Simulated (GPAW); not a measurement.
# Near-edge structure at the P K edge of CaNi2P2 (I4/mmm)

What does one-electron theory with a core hole give for the P K edge of CaNi2P2 (I4/mmm)?

Method: X-ray absorption from dipole matrix elements to empty bands, plane-wave PAW LDA, in GPAW 26.7.0.

### 1. The structure

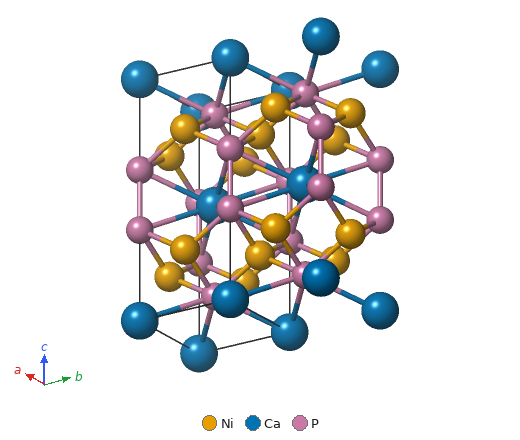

The starting structure, seen from a free direction (nickel orange, calcium blue, phosphorus pink). 1×2×1 cells are drawn. This picture shows the conventional cell, with its axes. Some periodic images of atoms are drawn too.

### 2. Ground state of the crystal

The ground state comes first: it tells whether the system has a gap, which decides how the excited electron is treated.

scf.py reads:

```python
import numpy as np
from ase import Atoms
from ase.parallel import parprint, paropen
from gpaw import GPAW, PW, FermiDirac, Mixer, MixerDif, setup_paths
from gpaw.test import gen
setup_paths.insert(0, '.')
gen('P', name='nch1s', xcname='LDA', corehole=(1, 0, 0), write_xml=True)
from gpaw.mpi import world
world.barrier()

atoms = Atoms('Ni2CaP2',
    cell=[[-1.94465983, 1.94465983, 4.65563127],
     [1.94465983, -1.94465983, 4.65563127],
     [1.94465983, 1.94465983, -4.65563127]],
    scaled_positions=[[0.25, 0.75, 0.5],
     [0.75, 0.25, 0.5],
     [0, 0, 0],
     [0.37561147, 0.37561147, 0],
     [0.62438853, 0.62438853, 0]],
    magmoms=[2.0, 2.0, 0.0, 0.0, 0.0],
    pbc=True)
atoms.calc = calc = GPAW(legacy_gpaw=True, mode=PW(430), xc='LDA', setups={3: 'nch1s'},
    kpts={'size': (9, 9, 9), 'gamma': True}, occupations=FermiDirac(0.05),
    charge=0, mixer=MixerDif(0.05, 8, 50), maxiter=150,
    convergence={'density': 0.0001}, txt='scf.txt')
energy = atoms.get_potential_energy() + calc.get_reference_energy()
ef = calc.get_fermi_level()
out = dict(energy=energy, fermi=ef, forces=atoms.get_forces().tolist(), magmoms=atoms.get_magnetic_moments().tolist())
parprint(f'all-electron energy {energy:.4f} eV, Fermi level {ef:.4f} eV')
ev = np.array([[calc.get_eigenvalues(k, s) for k in range(len(calc.get_ibz_k_points()))] for s in range(calc.get_number_of_spins())])
out['homo'], out['lumo'], out['counts'] = ev[ev < ef].max(), ev[ev > ef].min(), sorted(set((ev < ef).sum((0, 2)).tolist()))
out['filled'] = (ev[:, 0] < ef).sum(1).tolist()
import json
with paropen('out.json', 'w') as f:
    json.dump(out, f)
```

On the command line:

```
> OMP_NUM_THREADS=1 mpirun -n 4 gpaw python scf.py
```

Numbers of over 12 decimals in the logs are rounded to 6 here.

Output:

```text
Input parameters:
  convergence: {density: 0.0001}
  kpts: {gamma: True,
         size: (9, 9, 9)}
  maxiter: 150
  mixer: {backend: pulay,
          beta: 0.05,
          method: difference,
          nmaxold: 8,
          weight: 50}
  mode: {ecut: 430.0,
         name: pw}
  occupations: {fixmagmom: False,
                name: fermi-dirac,
                width: 0.05}
  setups: {3: nch1s}

Initialize ...

[... PAW data sets ...]

Reference energy: -119612.816212  # eV

Spin-polarized calculation.
Initial magnetic moment: 4.000000

[... convergence settings ...]
Symmetries present (total): 8
  [... symmetry matrices ...]

729 k-points: 9 x 9 x 9 Monkhorst-Pack grid
75 k-points in the irreducible part of the Brillouin zone
       k-points in crystal coordinates                weights
   0:     0.00000000    0.00000000    0.00000000          1/729
   1:     0.11111111   -0.11111111    0.00000000          4/729
   2:     0.11111111   -0.11111111    0.11111111          4/729
   3:     0.11111111    0.00000000    0.00000000          8/729
   4:     0.11111111    0.11111111   -0.11111111          2/729
   5:     0.22222222   -0.22222222    0.00000000          4/729
   6:     0.22222222   -0.22222222    0.11111111          8/729
   7:     0.22222222   -0.22222222    0.22222222          4/729
   8:     0.22222222   -0.11111111    0.00000000         16/729
   9:     0.22222222   -0.11111111    0.11111111          8/729
          ...
  74:     0.44444444    0.44444444    0.44444444          8/729

Wave functions: Plane wave expansion
  Cutoff energy: 430.000 eV
  Number of coefficients (min, max): 1413, 1456
  Pulay-stress correction: 0.000000 eV/Ang^3 (de/decut=0.000000)
  Using FFTW library
  Wavefunction extrapolation:
    Improved wavefunction reuse through dual PAW basis

Occupation numbers: Fermi-Dirac:
  width: 0.0500  # eV

Eigensolver
   Davidson(niter=2)

Densities:
  Coarse grid: 27*27*27 grid
  Fine grid: 54*54*54 grid
  Total Charge: 0.000000

Density mixing:
  Method: difference
  Backend: pulay
  Linear mixing parameter: 0.05
  old densities: 8
  Width of damping distribution: 1.1
  Damping of long wavelength oscillations: 50

[... Hamiltonian set-up ...]
Number of atoms: 5
Number of atomic orbitals: 37
Number of bands in calculation: 37
Number of valence electrons: 52
Bands to converge: occupied

... initialized

Initializing position-dependent things.

Density initialized from atomic densities
Creating initial wave functions:
  37 bands from LCAO basis set

       P

       P Ni
            Ni

       Ca

Atomic positions and initial magnetic moments

Positions:
   0 Ni     1.944660    0.000000    2.327816    ( 0.0000,  0.0000,  2.0000)
   1 Ni     0.000000    1.944660    2.327816    ( 0.0000,  0.0000,  2.0000)
   2 Ca     0.000000    0.000000    0.000000    ( 0.0000,  0.0000,  0.0000)
   3 P     -0.000000    0.000000    3.497417    ( 0.0000,  0.0000,  0.0000)
   4 P      0.000000   -0.000000    5.813846    ( 0.0000,  0.0000,  0.0000)

Unit cell:
           periodic     x           y           z      points  spacing
  1. axis:    yes   -1.944660    1.944660    4.655631    27     0.1329
  2. axis:    yes    1.944660   -1.944660    4.655631    27     0.1329
  3. axis:    yes    1.944660    1.944660   -4.655631    27     0.1019

  Lengths:   5.407246   5.407246   5.407246
  Angles:  137.843868 137.843868  61.142206

Effective grid spacing dv^(1/3) = 0.1529

iter:   1   -35.045787                   +4.0069
iter:   2   -35.942161   -0.24  -1.42    +1.7405
iter:   3   -35.977675   -0.86  -1.48    +0.2597
iter:   4   -35.947736   -2.19  -1.62    +0.2301
iter:   5   -36.007226   -2.48  -1.71    +0.1287
iter:   6   -36.075768   -2.69  -2.12    +0.0205
iter:   7   -36.003920   -2.72  -1.98    +0.0062
iter:   8   -36.004420   -4.22  -2.59    +0.0025
iter:   9   -36.004140c  -3.23  -2.58    +0.0002
iter:  10   -36.000177c  -4.05  -2.62    +0.0003
iter:  11   -36.000528c  -5.15  -3.14    +0.0002
iter:  12   -36.000517c  -5.92  -3.10    +0.0001
iter:  13   -35.999832c  -4.70  -3.10    +0.0001
iter:  14   -35.999833c  -6.05  -3.80    +0.0000
iter:  15   -35.999827c  -6.82  -3.81    +0.0000
iter:  16   -35.999817c  -6.06  -3.90    +0.0000
iter:  17   -35.999816c  -6.99  -4.32c   +0.0000
iter:  18   -35.999816c  -7.70c -4.51c   +0.0000

Converged after 18 iterations.

Dipole moment: (-0.000000, 0.000000, 0.000000) |e|*Ang

Total magnetic moment: (0.000000, 0.000000, 0.000003)
Local magnetic moments:
   0 Ni ( 0.000000,  0.000000,  0.000001)
   1 Ni ( 0.000000,  0.000000,  0.000001)
   2 Ca ( 0.000000,  0.000000, -0.000000)
   3 P  ( 0.000000,  0.000000,  0.000000)
   4 P  ( 0.000000,  0.000000,  0.000000)

Energy contributions relative to reference atoms: (reference = -119612.816212)

Kinetic:        +27.171420
Potential:      -16.382489
External:        +0.000000
XC:             -46.161710
Entropy (-ST):   -0.018378
Local:           -0.617848
SIC:             +0.000000
--------------------------
Free energy:    -36.009005
Extrapolated:   -35.999816

Spin contamination: 0.000001 electrons
Showing only first 2 kpts
                      Up                     Down
 Kpt  Band  Eigenvalues  Occupancy  Eigenvalues  Occupancy
  0    24      7.91133    1.00000      7.91133    1.00000
  0    25      9.10787    0.00081      9.10787    0.00081
  0    26      9.30665    0.00002      9.30665    0.00002
  0    27      9.30665    0.00002      9.30665    0.00002

  1    24      8.10493    1.00000      8.10494    1.00000
  1    25      8.29793    0.99989      8.29793    0.99989
  1    26      8.88191    0.06924      8.88191    0.06924
  1    27     10.55301    0.00000     10.55301    0.00000

Fermi level: 8.75199

No gap
No difference between direct/indirect transitions

Forces in eV/Ang:
  0 Ni   -0.00000   -0.00000    0.00000
  1 Ni   -0.00000   -0.00000    0.00000
  2 Ca    0.00000    0.00000   -0.00000
  3 P     0.00000    0.00000   -0.23280
  4 P     0.00000    0.00000    0.23280
Scalar-relativistic atomic LDA calculation for P (Phosphorus, Z=15)
Core hole in 1s state (1s occupation: 2.0)
450 radial gridpoints.
|------------------------------------------------|
|------------------------------------------------|
[... the atom generator's iteration count ...]

Energy contributions:
-------------------------
Kinetic:     +341.479749
XC:           -21.839194
Potential:   -660.402537
-------------------------
Total:       -340.761981

state      eigenvalue         ekin         rmax
-----------------------------------------------
1s^2.0 :   -76.281580   106.327718        0.068
2s^2.0 :    -6.362337    15.621703        0.420
2p^6.0 :    -4.575935    14.804944        0.354
3s^2.0 :    -0.515028     2.181743        1.565
3p^3.0 :    -0.205646     1.462587        1.827
-----------------------------------------------
(units: Bohr and Hartree)

Generating PAW setup
Kinetic energy of the core from tauc = 333.550059
Cutoffs:
rc(s)=1.800
rc(p)=1.800
rc(d)=1.800
rc(vbar)=1.620
rc(comp)=1.800
rc(nct)=1.800

Kinetic energy of the core states: 332.728503
Charge: 0.0
Core electrons: 10.0
Valence electrons: 5.0
Pseudo-core charge: 0.181656
Shape function alpha=3.086
Pseudo-electron charge 5.454854
state    eigenvalue         norm
--------------------------------
3s(2) :    -0.515028     1.126397
*s    :     0.484972
3p(3) :    -0.205646     1.006802
*p    :     0.794354
*d    :     0.000000
--------------------------------

Diagonalizing with gridspacing h=0.050

state   all-electron     PAW
-------------------------------
3s:      -0.515028    -0.515337
3p:      -0.205646    -0.205904
*d:                    0.038554
*f:                    0.072541
-------------------------------
all-electron energy -119648.8160 eV, Fermi level 8.7520 eV
```

It took 1.7 min on 4 MPI ranks of Arm Neoverse V1, shared host; peak memory 0.34 GiB; 6.9 min of CPU time.

The mesh shows no gap, so the system is treated as a metal and the core electron is put at the Fermi level (neutral cell).

### 3. Reference energy of the supercell

The photon energy needs a difference of total energies, so the cell and mesh of the coming hole run are first run without a hole.

scf.py: that of step 2 with these lines changed.

```diff
@@ -10,15 +10,35 @@
 
-atoms = Atoms('Ni2CaP2',
-    cell=[[-1.94465983, 1.94465983, 4.65563127],
-     [1.94465983, -1.94465983, 4.65563127],
-     [1.94465983, 1.94465983, -4.65563127]],
-    scaled_positions=[[0.25, 0.75, 0.5],
+atoms = Atoms('Ni10Ca5P10',
+    cell=[[-1.94465983, -5.8339795, -4.65563127],
+     [1.94465983, 5.8339795, -4.65563127],
+     [5.8339795, -1.94465983, 4.65563127]],
+    scaled_positions=[[0.85, 0.95, 0.3],
+     [0.65, 0.55, 0.7],
+     [0.25, 0.75, 0.5],
+     [0.45, 0.15, 0.1],
+     [0.05, 0.35, 0.9],
+     [0.55, 0.85, 0.9],
+     [0.35, 0.45, 0.3],
+     [0.95, 0.65, 0.1],
+     [0.15, 0.05, 0.7],
      [0.75, 0.25, 0.5],
      [0, 0, 0],
+     [0.8, 0.6, 0.4],
+     [0.4, 0.8, 0.2],
+     [0.6, 0.2, 0.8],
+     [0.2, 0.4, 0.6],
+     [0.62438853, 0.62438853, 0],
+     [0.42438853, 0.22438853, 0.4],
+     [0.02438853, 0.42438853, 0.2],
+     [0.22438853, 0.82438853, 0.8],
+     [0.82438853, 0.02438853, 0.6],
      [0.37561147, 0.37561147, 0],
-     [0.62438853, 0.62438853, 0]],
-    magmoms=[2.0, 2.0, 0.0, 0.0, 0.0],
+     [0.17561147, 0.97561147, 0.4],
+     [0.77561147, 0.17561147, 0.2],
+     [0.97561147, 0.57561147, 0.8],
+     [0.57561147, 0.77561147, 0.6]],
+    magmoms=[2.0, 2.0, 2.0, 2.0, 2.0, 2.0, 2.0, 2.0, 2.0, 2.0, 0.0, 0.0, 0.0, 0.0, 0.0, 0.0, 0.0, 0.0, 0.0, 0.0, 0.0, 0.0, 0.0, 0.0, 0.0],
     pbc=True)
-atoms.calc = calc = GPAW(legacy_gpaw=True, mode=PW(430), xc='LDA', setups={3: 'nch1s'},
-    kpts={'size': (9, 9, 9), 'gamma': True}, occupations=FermiDirac(0.05),
+atoms.calc = calc = GPAW(legacy_gpaw=True, mode=PW(430), xc='LDA', setups={15: 'nch1s'},
+    kpts={'size': (3, 3, 3), 'gamma': True}, occupations=FermiDirac(0.1),
     charge=0, mixer=MixerDif(0.05, 8, 50), maxiter=150,
```

Output:

```text
Input parameters:
  convergence: {density: 0.0001}
  kpts: {gamma: True,
         size: (3, 3, 3)}
  maxiter: 150
  mixer: {backend: pulay,
          beta: 0.05,
          method: difference,
          nmaxold: 8,
          weight: 50}
  mode: {ecut: 430.0,
         name: pw}
  occupations: {fixmagmom: False,
                name: fermi-dirac,
                width: 0.1}
  setups: {15: nch1s}

Initialize ...

[...]
3s(2) :    -0.515028     1.126397
*s    :     0.484972
3p(3) :    -0.205646     1.006802
*p    :     0.794354
*d    :     0.000000
--------------------------------

Diagonalizing with gridspacing h=0.050

state   all-electron     PAW
-------------------------------
3s:      -0.515028    -0.515337
3p:      -0.205646    -0.205904
*d:                    0.038554
*f:                    0.072541
-------------------------------
all-electron energy -598244.0730 eV, Fermi level 8.7782 eV
[key lines of the parts left out:]
Converged after 17 iterations.
Dipole moment: (0.000000, -0.000000, 0.000000) |e|*Ang
Free energy:   -180.183899
Fermi level: 8.77819
```

The job ended after 3.8 min (4 MPI ranks; peak memory 0.54 GiB; 15 min of CPU time).

Reference energy: -598244.073 eV with the cores included.

(Continued in part 2 of 3.)

[Banner, clock and machine lines of the logs are left out without a mark of their own.]

[Logs are printed without paths, hosts, clocks, repeated set-up lines and the standing remarks that a program may print on its own settings, such as how far it seeks lower states.]

[Hosts, paths, dates, database ids (printed as entryN), source tags and the programs' standing remarks are cut or masked in the printed files.]

[Lists of maxima count a maximum above −3 eV only where it reaches 4 % of the highest in the window and stands out from its surroundings by 2 % of it (1.5 % where it reaches 55 %); shoulders and weaker maxima are passed over, and of the rest the first, up to two pre-edge ones and the few strongest are named.]
